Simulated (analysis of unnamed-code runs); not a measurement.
# A hopping polaron: electron on Fe in FePO₄

In FePO₄ (P6₄22) one electron was added, which traps itself on an Fe atom with the lattice distorted round it. The picture follows the energy (PBEsol+U, 72 atoms) while all atoms move in a straight line from the structure with the electron on one atom to that with it on another, 5.3 Å away, keeping the lowest state found at each point.

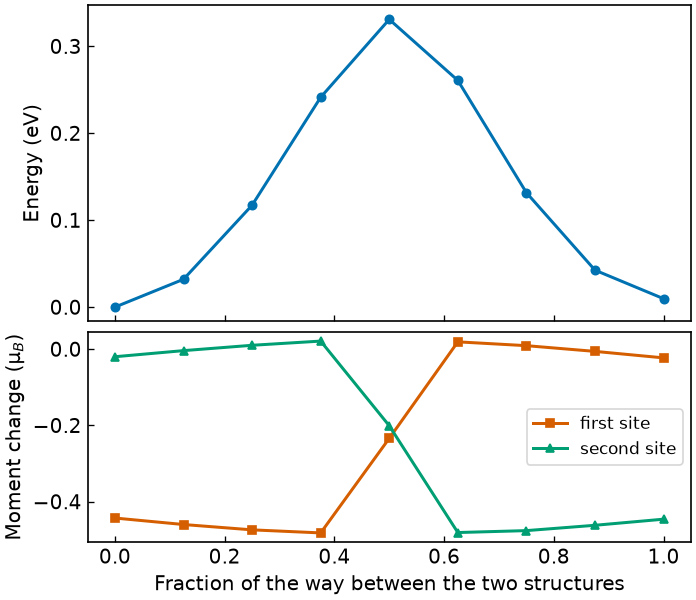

The energy rises to 0.33 eV halfway, and both ends are alike. At the start the electron sits on the first Fe atom, whose moment differs from that in the host by −0.44 μB; at the end it sits on the second. At the top both atoms share it (−0.23 and −0.20 μB). The host's moments were all set parallel; with another order the hop can cost something else. The straight line between the structures isn't the lowest path, and only a few of its points were run, so this is a rough figure for the barrier. Both the trapping and the barrier depend on the U that was chosen. The host's structure is taken as given; whether FePO₄ has it at room conditions isn't tested.

Values given without a source come from calculations.

Measured cost of this study's runs, whether or not they are used above (PBEsol+U, spin-polarised, FePO4, 72 atoms, k-mesh 1×1×1, cutoff 420 eV), all on 8 threads of Arm Neoverse V1, shared host:

| run | charge | runs | wall time |
| --- | --- | --- | --- |
| relaxation of atoms | 0 | 1 | 2.8 min |
| relaxation of atoms | -1 | 2 | 11 to 13 min each |
| SCF, from a saved state | -1 | 10 | 34 s to 7 min each |
| SCF | -1 | 1 | 4.5 min |

Each time is that of one step. Some steps read the files of earlier runs, which need not all be listed here.
